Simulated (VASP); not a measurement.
**Na2SO4 (Thenardite): NMR shieldings**

What are the shielding tensors of Na2SO4 (Thenardite)? The cell has space group Fddd. The start is a cell from a database of measured crystal structures.

Main program and level: VASP 6.6.1; LDA; plane waves and PAW (S, Na_pv, O), in the first sound run; inputs show where later runs differ.

## Step 1: Starting point

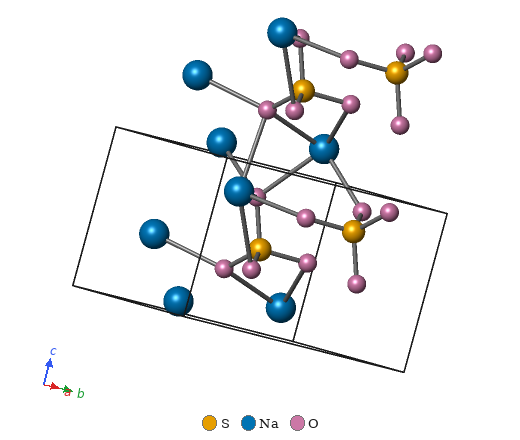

Start, viewed slightly off an axis; sulfur orange, sodium blue, oxygen pink. 1×1×2 cells are drawn. Bonds to atoms that aren't drawn are left out.

## Step 2: Ground state

A ground-state run shows first whether the cell has a gap, which the response steps need; its size sets how fine their mesh has to be.

File INCAR:

```
SYSTEM = Na2SO4
PREC = Accurate
ENCUT = 520
EDIFF = 1E-07
NELM = 100
ISMEAR = 0
SIGMA = 0.01
LREAL = .FALSE.
ALGO = Normal
GGA = CA
NBANDS = 58
LORBIT = 11
LWAVE = .FALSE.
LCHARG = .FALSE.
KPAR = 8
```

File POSCAR:

```
Na2SO4
1.0
    0.0000000000      4.9145000000      6.1510000000
    2.9340000000      0.0000000000      6.1510000000
    2.9340000000      4.9145000000      0.0000000000
S Na O
2 4 8
Direct
    0.5000000000      0.5000000000      0.5000000000
    0.7500000000      0.7500000000      0.7500000000
    0.1834000000      0.8166000000      0.1834000000
    0.8166000000      0.1834000000      0.8166000000
    0.0666000000      0.4334000000      0.0666000000
    0.4334000000      0.0666000000      0.4334000000
    0.4891000000      0.3753000000      0.3333000000
    0.8023000000      0.3333000000      0.3753000000
    0.3333000000      0.8023000000      0.4891000000
    0.3753000000      0.4891000000      0.8023000000
    0.7609000000      0.8747000000      0.9167000000
    0.4477000000      0.9167000000      0.8747000000
    0.9167000000      0.4477000000      0.7609000000
    0.8747000000      0.7609000000      0.4477000000
```

File KPOINTS:

```
Automatic mesh
0
Gamma
4 4 4
0 0 0
```

Potentials, in the order of the species: S, Na_pv and O (PBE family, release 64).

Run with:

```sh
> mpirun -np 8 vasp_std
```

What it wrote:

```text
[banner, memory and clock lines left out]
running    8 mpi-ranks, on    1 nodes
 distrk:  each k-point on    1 cores,    8 groups
 distr:  one band on    1 cores,    1 groups

 POSCAR found type information on POSCAR S NaO
 POSCAR found :  3 types and      14 ions
|                                                                             |
|           W    W    AA    RRRRR   N    N  II  N    N   GGGG   !!!           |
|           W    W   A  A   R    R  NN   N  II  NN   N  G    G  !!!           |
|           W    W  A    A  R    R  N N  N  II  N N  N  G       !!!           |
|           W WW W  AAAAAA  RRRRR   N  N N  II  N  N N  G  GGG   !            |
|           WW  WW  A    A  R   R   N   NN  II  N   NN  G    G                |
|           W    W  A    A  R    R  N    N  II  N    N   GGGG   !!!           |
|                                                                             |
|     For optimal performance we recommend to set                             |
|       NCORE = 2 up to number-of-cores-per-socket                            |
|     NCORE specifies how many cores store one orbital (NPAR=cpu/NCORE).      |
|     This setting can greatly improve the performance of VASP for DFT.       |
|     The default, NCORE=1 might be grossly inefficient on modern             |
|     multi-core architectures or massively parallel machines. Do your        |
|     Unfortunately you need to use the default for GW and RPA                |
|     calculations (for HF NCORE is supported but not extensively tested      |
|     yet).                                                                   |
|                                                                             |

|                                                                             |
|               ----> ADVICE to this user running VASP <----                  |
|                                                                             |
|     You enforced a specific xc type in the INCAR file but a different       |
|     [... a line on the potential file left out ...]
|     I HOPE YOU KNOW WHAT YOU ARE DOING!                                     |
|                                                                             |

 LDA part: xc-table for (Slater(with rela. corr.)+CA(PZ))
 , standard interpolation
 POSCAR, INCAR and KPOINTS ok, starting setup
 FFT: planning ... GRIDC
 FFT: planning ... GRID_SOFT
 FFT: planning ... GRID
 WAVECAR not read
 entering main loop
       N       E                     dE             d eps       ncg     rms          rms(c)
DAV:   1     0.112413600139E+04    0.11241E+04   -0.43523E+04  2088   0.173E+03
DAV:   2     0.698032514956E+02   -0.10543E+04   -0.99881E+03  2336   0.480E+02
DAV:   3    -0.896457320194E+02   -0.15945E+03   -0.15685E+03  2258   0.198E+02
DAV:   4    -0.978450539673E+02   -0.81993E+01   -0.81006E+01  2608   0.480E+01
DAV:   5    -0.981244686382E+02   -0.27941E+00   -0.27774E+00  2792   0.865E+00    0.601E+01
DAV:   6    -0.869157298911E+02    0.11209E+02   -0.36878E+01  2926   0.351E+01    0.278E+01
DAV:   7    -0.871595912137E+02   -0.24386E+00   -0.53041E+00  2686   0.987E+00    0.110E+01
DAV:   8    -0.870834165856E+02    0.76175E-01   -0.35655E-01  2856   0.315E+00    0.116E+00
DAV:   9    -0.870757609760E+02    0.76556E-02   -0.51874E-02  2584   0.115E+00    0.468E-01
DAV:  10    -0.870763567031E+02   -0.59573E-03   -0.30423E-03  2468   0.315E-01    0.249E-01
DAV:  11    -0.870764537120E+02   -0.97009E-04   -0.30976E-04  2694   0.857E-02    0.517E-02
DAV:  12    -0.870764571657E+02   -0.34537E-05   -0.44695E-05  3046   0.482E-02    0.193E-02
DAV:  13    -0.870764585698E+02   -0.14040E-05   -0.31367E-06  2582   0.880E-03    0.315E-03
DAV:  14    -0.870764586720E+02   -0.10220E-06   -0.29511E-07  2176   0.464E-03    0.358E-03
DAV:  15    -0.870764586750E+02   -0.30741E-08   -0.37851E-08  1710   0.120E-03
   1 F= -.87076459E+02 E0= -.87076459E+02  d E =-.327570E-81
```

Wall time 26 s (8 MPI ranks of Intel Xeon 6975P-C (Granite Rapids), shared host); peak memory 3.1 GiB.

Lines that name or quote the potential files are left out of all logs, and their timing lines are given in words.

Parts of OUTCAR (step 2):

```text
ion  position               nearest neighbor table
   1  0.500  0.500  0.500-   7 1.48  10 1.48   9 1.48   8 1.48
   2  0.750  0.750  0.750-  11 1.48  14 1.48  13 1.48  12 1.48
   3  0.183  0.817  0.183-  12 2.33  14 2.33
   4  0.817  0.183  0.817-  13 2.33  11 2.33
   5  0.067  0.433  0.067-   8 2.33  10 2.33
   6  0.433  0.067  0.433-   9 2.33   7 2.33
   7  0.489  0.375  0.333-   1 1.48   6 2.33
   8  0.802  0.333  0.375-   1 1.48   5 2.33
   9  0.333  0.802  0.489-   1 1.48   6 2.33
  10  0.375  0.489  0.802-   1 1.48   5 2.33
  11  0.761  0.875  0.917-   2 1.48   4 2.33
  12  0.448  0.917  0.875-   2 1.48   3 2.33
  13  0.917  0.448  0.761-   2 1.48   4 2.33
  14  0.875  0.761  0.448-   2 1.48   3 2.33

  LATTYP: Found a face centered orthorhombic cell.
 ALAT       =     5.8680000000
 B/A-ratio  =     1.6750170416
 C/A-ratio  =     2.0964553511

 Subroutine GETGRP returns: Found  8 space group operations
 (whereof  4 operations were pure point group operations)

The static configuration has the point symmetry D_2 .
 The point group associated with its full space group is D_2h.

 Found     18 irreducible k-points:

   k-points           NKPTS =     18   k-points in BZ     NKDIM =     18   number of bands    NBANDS=     58

   dimension x,y,z NGX =    60 NGY =   54 NGZ =   48
   dimension x,y,z NGXF=   120 NGYF=  108 NGZF=   96

   ENCUT  =  520.0 eV  38.22 Ry    6.18 a.u.  14.64 12.67 10.64*2*pi/ulx,y,z

   NELECT =      88.0000    total number of electrons

 k-points in reciprocal lattice and weights: Automatic mesh
   0.00000000  0.00000000  0.00000000       0.016
   0.25000000  0.00000000  0.00000000       0.125
   0.50000000  0.00000000  0.00000000       0.062
   0.25000000  0.25000000  0.00000000       0.031
   0.50000000  0.25000000  0.00000000       0.125
  -0.25000000  0.25000000  0.00000000       0.062
   0.50000000  0.50000000  0.00000000       0.016
   0.25000000  0.00000000  0.25000000       0.031
   0.50000000  0.00000000  0.25000000       0.125
[...]
-0.25000000  0.25000000  0.50000000       0.031
   0.00000000  0.50000000  0.50000000       0.016

 average (electrostatic) potential at core
       1 -93.6493       2 -93.6493       3 -45.5173       4 -45.5173       5 -45.5173
       6 -45.5173       7 -73.0702       8 -73.0702       9 -73.0702      10 -73.0702
      11 -73.0702      12 -73.0702      13 -73.0702      14 -73.0702

 E-fermi :   0.4930

 k-point     1 :       0.0000    0.0000    0.0000
  band No.  band energies     occupation
    ...
     40      -0.1931      2.00000
     41      -0.0908      2.00000
     42       0.0936      2.00000
     43       0.1621      2.00000
     44       0.3489      2.00000
     45       5.2944      0.00000
     46       8.3069      0.00000
     47       8.6561      0.00000
     48       8.7534      0.00000
     49       9.2848      0.00000
    ...

 k-point     2 :       0.2500    0.0000    0.0000
  band No.  band energies     occupation
    ...
     40      -0.1896      2.00000
     41      -0.0800      2.00000
     42       0.0328      2.00000
     43       0.1109      2.00000
     44       0.3430      2.00000
     45       6.0109      0.00000
     46       8.0602      0.00000
     47       8.5807      0.00000
     48       8.7531      0.00000
     49       9.0859      0.00000
    ...

 k-point     3 :       0.5000    0.0000    0.0000
  band No.  band energies     occupation
    ...
     40      -0.1265      2.00000
     41      -0.0976      2.00000
     42       0.0032      2.00000
     43       0.0785      2.00000
     44       0.2960      2.00000
     45       7.1912      0.00000
     46       7.7272      0.00000
     47       8.1723      0.00000
     48       8.6148      0.00000
     49       9.2706      0.00000
    ...

  Total       -2.1436227     -2.0221759     -2.4997387      0.0000000      0.0000000      0.0000000
  in kB      -19.3617122    -18.2647757    -22.5782365      0.0000000      0.0000000      0.0000000
  external PRESSURE =     -20.0682415 kB  Pullay stress =       0.0000000 kB

  energy-cutoff  :      520.00
  volume of cell :      177.38
      direct lattice vectors                 reciprocal lattice vectors
     0.000000000  4.914500000  6.151000000    -0.170415815  0.101739750  0.081287596
     2.934000000  0.000000000  6.151000000     0.170415815 -0.101739750  0.081287596
     2.934000000  4.914500000  0.000000000     0.170415815  0.101739750 -0.081287596

 POSITION                                       TOTAL-FORCE (eV/Angst)
 -----------------------------------------------------------------------------------
      2.93400      4.91450      6.15100         0.000000      0.000000     -0.000000
      4.40100      7.37175      9.22650         0.000000      0.000000     -0.000000
      2.93400      1.80264      6.15100         0.000000      0.051380     -0.000000
      2.93400      8.02636      6.15100         0.000000     -0.051380     -0.000000
      1.46700      0.65461      3.07550         0.000000     -0.051380     -0.000000
      1.46700      4.25989      3.07550         0.000000      0.051380     -0.000000
      2.07903      4.04168      5.31692        -0.213924     -0.225833     -0.231926
      2.07903      5.78732      6.98508        -0.213924      0.225833      0.231926
      3.78897      4.04168      6.98508         0.213924     -0.225833      0.231926
      3.78897      5.78732      5.31692         0.213924      0.225833     -0.231926
      5.25597      8.24457     10.06058         0.213924      0.225833      0.231926
      5.25597      6.49893      8.39242         0.213924     -0.225833     -0.231926
      3.54603      8.24457      8.39242        -0.213924      0.225833     -0.231926
      3.54603      6.49893     10.06058        -0.213924     -0.225833      0.231926
 -----------------------------------------------------------------------------------
    total drift:                                0.000000      0.000000      0.000000

  FREE ENERGIE OF THE ION-ELECTRON SYSTEM (eV)
  ---------------------------------------------------
  free  energy   TOTEN  =       -87.0764586750 eV

  energy  without entropy=      -87.0764586750  energy(sigma->0) =      -87.07645868

 total charge
# of ion       s       p       d       tot
------------------------------------------
    1        1.224   2.291   0.000   3.515
    2        1.224   2.291   0.000   3.515
    3        0.044   5.987   0.000   6.031
    4        0.044   5.987   0.000   6.031
    5        0.044   5.987   0.000   6.031
    6        0.044   5.987   0.000   6.031
    7        1.564   3.575   0.000   5.139
    8        1.564   3.575   0.000   5.139
    9        1.564   3.575   0.000   5.139
   10        1.564   3.575   0.000   5.139
   11        1.564   3.575   0.000   5.139
   12        1.564   3.575   0.000   5.139
   13        1.564   3.575   0.000   5.139
   14        1.564   3.575   0.000   5.139
--------------------------------------------------
tot         15.137  57.131   0.000  72.269

[... 3 further parts left out ...]
```

The gap is read on the k-mesh alone, so it is an upper bound where the band edges lie off the mesh. The PAW data sets were made with PBE, though LDA sets exist; this is a small mismatch.

Numbers from this step:

```yaml
free_energy_toten: -87.0765 eV
fermi_energy: 0.493 eV
pressure: -2.007 GPa
gap_on_the_k_mesh: 4.935 eV
least_direct_gap_on_the_k_mesh: 4.946 eV
```

The cell has a gap of 4.94 eV on this mesh and a pressure of -2.0 GPa, which holds the misfit of the given cell and coordinates with this functional, and any error of cutoff, mesh and data sets. Forces of up to 0.39 eV/Å remain in these settings, with PBE data sets under LDA.

(Continued in part 2 of 3.)

[Lines on the potential files, build, host, timing and source positions are cut from VASP's logs without a mark.]

[Logs are printed without paths, hosts, clocks, repeated set-up lines and the standing remarks that a program may print on its own settings, such as how far it seeks lower states.]

[Hosts, paths, dates, database ids (printed as entryN), source tags and the programs' standing remarks are cut or masked in the printed files.]
